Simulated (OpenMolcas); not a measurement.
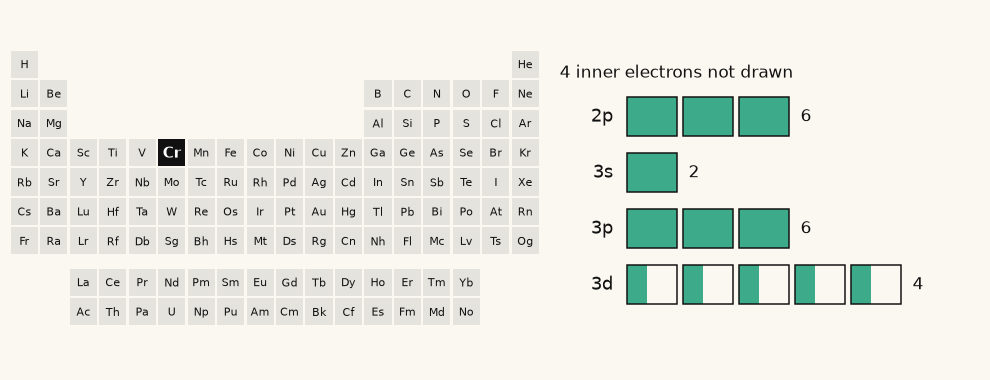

Fig. 1: Left, the place of chromium in the periodic table; right, the outer shells of the leading configuration of the lowest level: a box for each of the 2l + 1 orbitals, shaded by the share of the shell that is filled, with the electron count at the right.

Run report: Cr²⁺, multiconfigurational calculation (part 1 of 2)

System: Cr²⁺, among 4 point charges of −2.5 e at 2.08 Å, tetrahedron (Td), whose field is part of the energies.
Method: state-averaged CASSCF, active space 4 electrons in the shell 3d, basis ANO-RCC-VDZP, DKH2 scalar Hamiltonian, spin-orbit coupling by RASSI with atomic mean-field integrals (OpenMolcas).

**Summary**

- outcome: converged
- energy of the lowest spin-free term: −1053.97912 hartree
- energy of the lowest spin-orbit level: −1053.97992 hartree
- largest spread among components of a term: 0.0 cm⁻¹
- hardware: 1 thread of AMD EPYC (Zen 3), 192 GiB of memory available, shared host
- wall time: 37 s

**Notes**

Without dynamic correlation the splittings between terms come out too large, often by 20 to 50 %. Limits: point charges lack covalency, field too small at true ligand charges.

**Input file**
```
&GATEWAY
Coord
1

Cr 0.0 0.0 0.0
Basis=ANO-RCC-VDZP
Group=NoSym
NoMove
AngMom=0.0 0.0 0.0
AMFI
XField
4 Angstrom 0
1.200889 1.200889 1.200889 -2.500000
1.200889 -1.200889 -1.200889 -2.500000
-1.200889 1.200889 -1.200889 -2.500000
-1.200889 -1.200889 1.200889 -2.500000
&SEWARD
&RASSCF
FileOrb=start.orb
Symmetry=1
Spin=5
nActEl=4 0 0
Inactive=9
Ras2=5
CIRoot=5 5 1
SDav=5
CIMx=300
Iter=120 100
PrWF=0.3
OrbListing=Nothing
MaxOrb=0
>>> COPY $Project.JobIph JOB001
&RASSCF
FileOrb=start.orb
Symmetry=1
Spin=3
nActEl=4 0 0
Inactive=9
Ras2=5
CIRoot=45 45 1
SDav=45
CIMx=300
Iter=120 100
PrWF=0.3
OrbListing=Nothing
MaxOrb=0
>>> COPY $Project.JobIph JOB002
&RASSCF
FileOrb=start.orb
Symmetry=1
Spin=1
nActEl=4 0 0
Inactive=9
Ras2=5
CIRoot=50 50 1
SDav=50
CIMx=300
Iter=120 100
PrWF=0.3
OrbListing=Nothing
MaxOrb=0
>>> COPY $Project.JobIph JOB003
&RASSI
NrOfJobIphs=3 5 45 50
1 2 3 4 5
1 2 3 4 5 6 7 8 9 10 11 12 13 14 15 16 17 18 19 20 21 22 23 24 25 26 27
28 29 30 31 32 33 34 35 36 37 38 39 40 41 42 43 44 45
1 2 3 4 5 6 7 8 9 10 11 12 13 14 15 16 17 18 19 20 21 22 23 24 25 26 27
28 29 30 31 32 33 34 35 36 37 38 39 40 41 42 43 44 45 46 47 48 49 50
IphNames
JOB001
JOB002
JOB003
EJob
SpinOrbit
DIPRint=1.0
SOCoupling=1000.0
Subsets=2
Property=9
'ANGMOM' 1 'ANGMOM' 2 'ANGMOM' 3 'MLTPL  1' 1 'MLTPL  1' 2 'MLTPL  1' 3
'AMFI' 1 'AMFI' 2 'AMFI' 3
SOProperty=3
'ANGMOM' 1 'ANGMOM' 2 'ANGMOM' 3
```

The file start.orb holds starting orbitals from an earlier step. A driver script formed the levels outside the program, from RASSI's spin-orbit matrix and the active-space energies, averaged over the components of each term or state.

Command:
```bash
OMP_NUM_THREADS=1 MOLCAS_MEM=1689 MOLCAS_PROJECT=a pymolcas a.inp > a.log  # once for each step of the input, in one work folder
```

**The program's output (extracts)**
```
--- SEWARD ---
Basis set label: CR.ANO-RCC...5S4P2D1F.

      Electronic valence basis set:
      ------------------
      Associated Effective Charge  24.000000 au
      Associated Actual Charge     24.000000 au
      Nuclear Model: Point charge

      Shell  nPrim  nBasis  Cartesian Spherical Contaminant
         s      21       5        X
         p      15       4        X
         d      10       2                 X
         f       6       1                 X
                  Relativistic Douglas-Kroll-Hess integrals:
                    - DKH order of Hamiltonian: 2
                    - DKH order of Properties : 0
                  Atomic mean-field integrals
--- RASSCF ---
Wave function specifications:
      -----------------------------

      Number of closed shell electrons          18
      Number of electrons in active shells       4
      Max number of holes in RAS1 space          0
      Max nr of electrons in RAS3 space          0
      Number of inactive orbitals                9
      Number of active orbitals                  5
      Number of secondary orbitals              20
      Spin quantum number                      2.0
      State symmetry                             1
Orbital specifications:
      -----------------------

      Symmetry species                           1
                                                 a
      Frozen orbitals                            0
      Inactive orbitals                          9
      Active orbitals                            5
      RAS1 orbitals                              0
      RAS2 orbitals                              5
      RAS3 orbitals                              0
      Secondary orbitals                        20
      Deleted orbitals                           0
      Number of basis functions                 34
      Number of CSFs                             5
      Number of root(s) required                 5
      Iter CI   SX   CI       RASSCF       Energy    max ROT     max BLB   max BLB  Level Ln srch  Step   QN
          iter iter root      energy       change     param      element    value   shift minimum  type update
 Nr of preliminary CI iterations:   1
      Total energies have been shifted. Add                -1000.00 au
        1   1    7    0   -53.88701038    0.00E+00  -1.03E-01*   7  20 1 -1.67E-01*  0.35   0.00    SX    NO
        2   1    8    0   -53.96034897   -7.33E-02*  5.37E-02    9  22 1  1.28E-01*  0.51   0.00    SX    NO
        3   1    7    0   -53.97289129   -1.25E-02* -1.63E-02    7  20 1 -4.05E-02*  0.43   0.00    SX    NO
        4   1    7    0   -53.97508433   -2.19E-03*  1.26E-02    9  22 1  1.73E-02*  0.46   0.00    SX    NO
        5   1    7    0   -53.97554484   -4.61E-04* -4.62E-03    8  21 1 -9.14E-03*  0.44   0.87    QN   YES
        6   1    6    0   -53.97566004   -1.15E-04* -2.47E-03    7  20 1 -2.60E-03*  0.45   1.54    LS   YES
        7   1    6    0   -53.97567615   -1.61E-05*  1.30E-03   11  24 1 -9.86E-04*  0.45   1.01    QN   YES
        8   1    5    0   -53.97568037   -4.22E-06*  2.57E-04   10  23 1 -2.50E-04*  0.45   1.19    QN   YES
        9   1    5    0   -53.97568064   -2.68E-07*  5.27E-05   12  25 1  5.04E-05   0.45   1.19    QN   YES
       10   1    5    0   -53.97568065   -1.67E-08*  1.06E-05   14  27 1  9.06E-06   0.45   1.11    QN   YES
       11   1    3    0   -53.97568065   -4.43E-10  -1.01E-06    6  16 1  2.10E-06   0.45   1.12    QN   YES
      Convergence after 11 iterations
       12   1    3    0   -53.97568065   -1.55E-11  -1.01E-06    6  16 1  7.28E-07   0.45   1.12    QN   YES
      Natural orbitals and occupation numbers for root  1
      sym 1:   1.000000   0.000000   1.000000   1.000000   1.000000
      Natural orbitals and occupation numbers for root  2
      sym 1:   1.000000   1.000000   1.000000  -0.000000   1.000000
      Natural orbitals and occupation numbers for root  3
      sym 1:   0.000000   1.000000   1.000000   1.000000   1.000000
::    RASSCF root number  1 Total energy:  -1053.97912296
::    RASSCF root number  2 Total energy:  -1053.97912296
::    RASSCF root number  3 Total energy:  -1053.97912296
::    RASSCF root number  4 Total energy:  -1053.97051720
::    RASSCF root number  5 Total energy:  -1053.97051720
--- RASSCF ---
Wave function specifications:
      -----------------------------

      Number of closed shell electrons          18
      Number of electrons in active shells       4
      Max number of holes in RAS1 space          0
      Max nr of electrons in RAS3 space          0
      Number of inactive orbitals                9
      Number of active orbitals                  5
      Number of secondary orbitals              20
      Spin quantum number                      1.0
      State symmetry                             1
Orbital specifications:
      -----------------------

      Symmetry species                           1
                                                 a
      Frozen orbitals                            0
      Inactive orbitals                          9
      Active orbitals                            5
      RAS1 orbitals                              0
      RAS2 orbitals                              5
      RAS3 orbitals                              0
      Secondary orbitals                        20
      Deleted orbitals                           0
      Number of basis functions                 34
      Number of CSFs                            45
      Number of root(s) required                45
      Iter CI   SX   CI       RASSCF       Energy    max ROT     max BLB   max BLB  Level Ln srch  Step   QN
          iter iter root      energy       change     param      element    value   shift minimum  type update
 Nr of preliminary CI iterations:   1
      Total energies have been shifted. Add                -1000.00 au
        1   1    7    0   -53.84418673    0.00E+00  -1.45E-02   13  26 1 -1.65E-02*  0.45   0.00    SX    NO
        2   1    7    0   -53.84560434   -1.42E-03*  2.13E-03    9  21 1 -2.12E-02*  0.42   0.00    SX    NO
        3   1    7    0   -53.84582960   -2.25E-04* -3.44E-03    9  21 1  3.02E-03*  0.43   0.00    SX    NO
        4   1    7    0   -53.84587327   -4.37E-05* -6.65E-04    9  21 1 -3.85E-03*  0.42   0.00    SX    NO
        5   1    6    0   -53.84588270   -9.43E-06*  7.62E-04    9  21 1  9.29E-04*  0.42   0.81    QN   YES
        6   1    5    0   -53.84588518   -2.49E-06*  5.50E-04   13  18 1  1.70E-04*  0.42   1.39    QN   YES
        7   1    5    0   -53.84588555   -3.66E-07* -6.83E-05   12  27 1 -3.51E-05   0.42   1.09    QN   YES
        8   1    4    0   -53.84588556   -9.87E-09  -1.19E-05   12  27 1 -1.13E-05   0.42   1.25    QN   YES
      Convergence after  8 iterations
        9   1    4    0   -53.84588556   -7.90E-10  -1.19E-05    6  16 1  3.09E-06   0.42   1.25    QN   YES
      Natural orbitals and occupation numbers for root  1
      sym 1:   1.608531   0.322613   0.967361   0.780413   0.321081
      Natural orbitals and occupation numbers for root  2
      sym 1:   1.103933   0.414081   1.479134   0.313881   0.688971
      Natural orbitals and occupation numbers for root  3
      sym 1:   1.477172   0.687433   1.106006   0.314113   0.415275
::    RASSCF root number  1 Total energy:  -1053.89580299
::    RASSCF root number  2 Total energy:  -1053.89580299
::    RASSCF root number  3 Total energy:  -1053.89580299
::    RASSCF root number  4 Total energy:  -1053.89376667
::    RASSCF root number  5 Total energy:  -1053.89376667
::    RASSCF root number  6 Total energy:  -1053.89376667
::    RASSCF root number  7 Total energy:  -1053.88897612
::    RASSCF root number  8 Total energy:  -1053.88897612
::    RASSCF root number  9 Total energy:  -1053.88897612
::    RASSCF root number 10 Total energy:  -1053.88803583
::    RASSCF root number 11 Total energy:  -1053.88803583
::    RASSCF root number 12 Total energy:  -1053.88189021
::    RASSCF root number 13 Total energy:  -1053.88189021
::    RASSCF root number 14 Total energy:  -1053.88189021
::    RASSCF root number 15 Total energy:  -1053.87787134
::    RASSCF root number 16 Total energy:  -1053.87787134
::    RASSCF root number 17 Total energy:  -1053.87787134
::    RASSCF root number 18 Total energy:  -1053.87534802
::    RASSCF root number 19 Total energy:  -1053.87534802
::    RASSCF root number 20 Total energy:  -1053.87534802
::    RASSCF root number 21 Total energy:  -1053.87262070
::    RASSCF root number 22 Total energy:  -1053.87228022
::    RASSCF root number 23 Total energy:  -1053.87228022
::    RASSCF root number 24 Total energy:  -1053.87228022
::    RASSCF root number 25 Total energy:  -1053.86911058
::    RASSCF root number 26 Total energy:  -1053.86911058
::    RASSCF root number 27 Total energy:  -1053.86423329
::    RASSCF root number 28 Total energy:  -1053.86423329
::    RASSCF root number 29 Total energy:  -1053.86423329
::    RASSCF root number 30 Total energy:  -1053.86185834
--- RASSCF ---
Wave function specifications:
      -----------------------------

      Number of closed shell electrons          18
      Number of electrons in active shells       4
      Max number of holes in RAS1 space          0
      Max nr of electrons in RAS3 space          0
      Number of inactive orbitals                9
      Number of active orbitals                  5
      Number of secondary orbitals              20
      Spin quantum number                      0.0
      State symmetry                             1
Orbital specifications:
      -----------------------

      Symmetry species                           1
                                                 a
      Frozen orbitals                            0
      Inactive orbitals                          9
      Active orbitals                            5
      RAS1 orbitals                              0
      RAS2 orbitals                              5
      RAS3 orbitals                              0
      Secondary orbitals                        20
      Deleted orbitals                           0
      Number of basis functions                 34
      Number of CSFs                            50
      Number of root(s) required                50
      Iter CI   SX   CI       RASSCF       Energy    max ROT     max BLB   max BLB  Level Ln srch  Step   QN
          iter iter root      energy       change     param      element    value   shift minimum  type update
 Nr of preliminary CI iterations:   1
      Total energies have been shifted. Add                -1000.00 au
        1   1    6    0   -53.78182504    0.00E+00  -5.99E-03   12  27 1  7.00E-03*  0.42   0.00    SX    NO
        2   1    7    0   -53.78216302   -3.38E-04*  1.10E-03    7  20 1 -1.05E-02*  0.41   0.00    SX    NO
        3   1    7    0   -53.78221857   -5.56E-05* -1.37E-03    7  20 1  1.83E-03*  0.41   0.00    SX    NO
        4   1    6    0   -53.78222994   -1.14E-05* -4.16E-04    7  20 1 -2.04E-03*  0.41   0.00    SX    NO
        5   1    6    0   -53.78223252   -2.59E-06*  2.80E-04    7  20 1  5.88E-04*  0.41   0.77    QN   YES
        6   1    5    0   -53.78223325   -7.24E-07*  2.02E-04   13  18 1  6.87E-05   0.41   1.29    QN   YES
        7   1    5    0   -53.78223334   -9.56E-08*  4.58E-05    7  20 1 -2.85E-05   0.41   1.17    QN   YES
        8   1    4    0   -53.78223335   -5.11E-09  -5.56E-06   12  27 1 -6.40E-06   0.41   1.13    QN   YES
      Convergence after  8 iterations
        9   1    4    0   -53.78223335   -1.96E-10  -5.56E-06    6  16 1  1.77E-06   0.41   1.13    QN   YES
      Natural orbitals and occupation numbers for root  1
      sym 1:   0.134478   0.134478   1.798282   1.798282   0.134478
      Natural orbitals and occupation numbers for root  2
      sym 1:   1.761918   0.150791   1.049665   0.093154   0.944472
      Natural orbitals and occupation numbers for root  3
      sym 1:   0.332449   0.765384   1.598204   1.213534   0.090429
::    RASSCF root number  1 Total energy:  -1053.86042594
::    RASSCF root number  2 Total energy:  -1053.85628448
::    RASSCF root number  3 Total energy:  -1053.85628448
::    RASSCF root number  4 Total energy:  -1053.85628448
::    RASSCF root number  5 Total energy:  -1053.85193668
::    RASSCF root number  6 Total energy:  -1053.85193668
::    RASSCF root number  7 Total energy:  -1053.85193668
::    RASSCF root number  8 Total energy:  -1053.84749975
::    RASSCF root number  9 Total energy:  -1053.84749975
::    RASSCF root number 10 Total energy:  -1053.84442518
::    RASSCF root number 11 Total energy:  -1053.84430267
::    RASSCF root number 12 Total energy:  -1053.84430267
::    RASSCF root number 13 Total energy:  -1053.84430267
::    RASSCF root number 14 Total energy:  -1053.84393328
::    RASSCF root number 15 Total energy:  -1053.84086466
::    RASSCF root number 16 Total energy:  -1053.84086466
::    RASSCF root number 17 Total energy:  -1053.84086466
::    RASSCF root number 18 Total energy:  -1053.83751444
::    RASSCF root number 19 Total energy:  -1053.83751444
::    RASSCF root number 20 Total energy:  -1053.83280919
::    RASSCF root number 21 Total energy:  -1053.83280919
::    RASSCF root number 22 Total energy:  -1053.83280919
::    RASSCF root number 23 Total energy:  -1053.81536931
::    RASSCF root number 24 Total energy:  -1053.81134292
::    RASSCF root number 25 Total energy:  -1053.81134292
::    RASSCF root number 26 Total energy:  -1053.81134292
::    RASSCF root number 27 Total energy:  -1053.80593190
::    RASSCF root number 28 Total energy:  -1053.80593190
::    RASSCF root number 29 Total energy:  -1053.78670299
::    RASSCF root number 30 Total energy:  -1053.78299848
```

(Continued in part 2.)
